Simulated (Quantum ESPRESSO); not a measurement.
# The band structure of CaF₂

Fluorite (CaF₂) (space group Fm3̄m, No. 225), a = 5.462 Å. The plot shows bands taken from a PBE calculation by Quantum ESPRESSO (a plane-wave cutoff of 980 eV). Dots are the computed points. Zero is the top of the valence band.

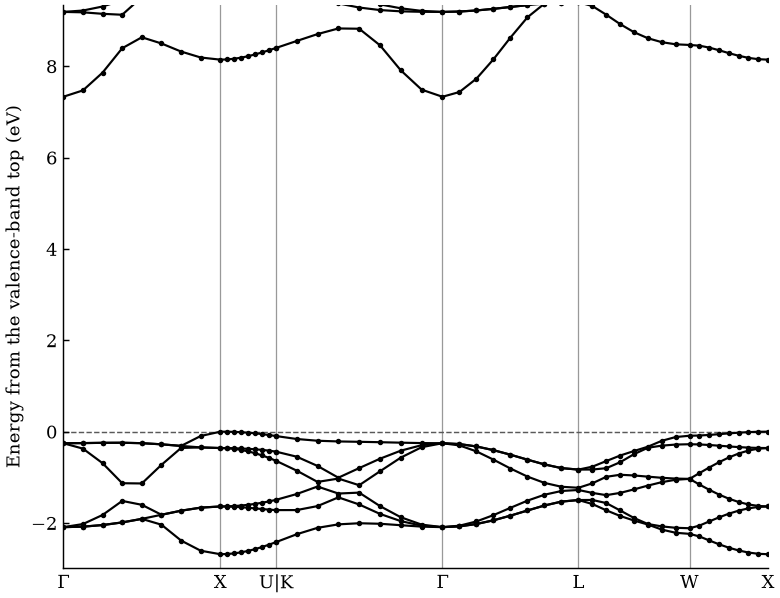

Along this path the valence-band top lies at X and the conduction-band bottom at Γ. That makes an indirect gap of 7.33 eV. Vertical transitions start at 7.58 eV, at Γ. The uppermost set of filled bands, six in number, spans 2.7 eV on these lines. PBE as a rule gives too small a gap, so the measured one is probably larger.

Measured cost of this study's runs, whether or not they are used above (Quantum ESPRESSO's pw.x, PBE, CaF2, 3 atoms, cutoff 72 Ry), all on 4 MPI ranks of Arm Neoverse V1, shared host:

| run | k-mesh | wall time |
| --- | --- | --- |
| SCF | 6×6×6 | 4.6 s |
| bands at fixed density | – | 4.6 s |

Each time is that of one step. Some steps read the files of earlier runs, which need not all be listed here.

[This study's Quantum ESPRESSO runs used version 7.5.]
